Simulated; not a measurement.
# The crystal structure of Li₃Ga₁₄

Li₃Ga₁₄, trigonal, space group R3m (No. 160), a = 8.203 Å and c = 16.500 Å. The picture shows the structure after relaxing cell and atoms with LDA.

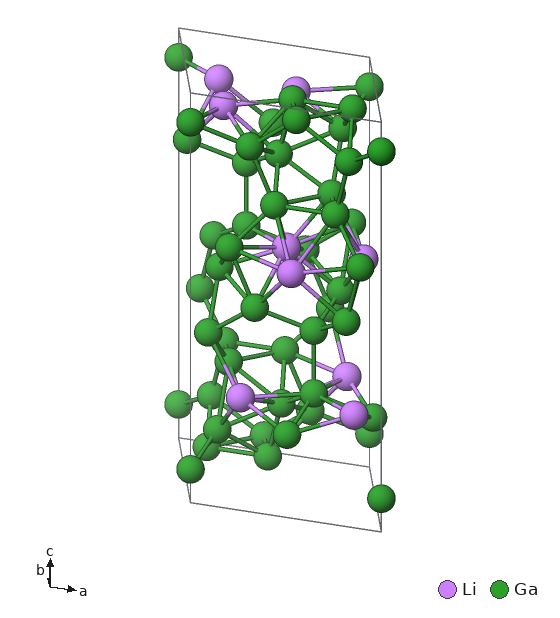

The frame is the conventional cell.

Each Li has nine Ga neighbours, two at 2.74 Å and seven at 2.82–2.88 Å. Of the 42 Ga atoms in the cell, 36 have six Ga and two Li neighbours, 2.41–2.88 Å away. 3 have four Ga neighbours, 2.47–2.52 Å away, at the corners of a tetrahedron. The other 3 have four Ga and three Li neighbours, four at 2.49–2.52 Å and three at 2.82 Å.

The conventional cell holds 3 formula units in 961.6 Å³, which makes a density of 5.16 g/cm³. The structure is taken as given: this run doesn't tell whether it is the form that the compound takes at room conditions.

Measured cost: 2.5 min on 4 threads of Arm Neoverse V2, shared host (cell relaxation, LDA, Li3Ga14, 17 atoms, k-mesh 6×6×6, cutoff 420 eV).
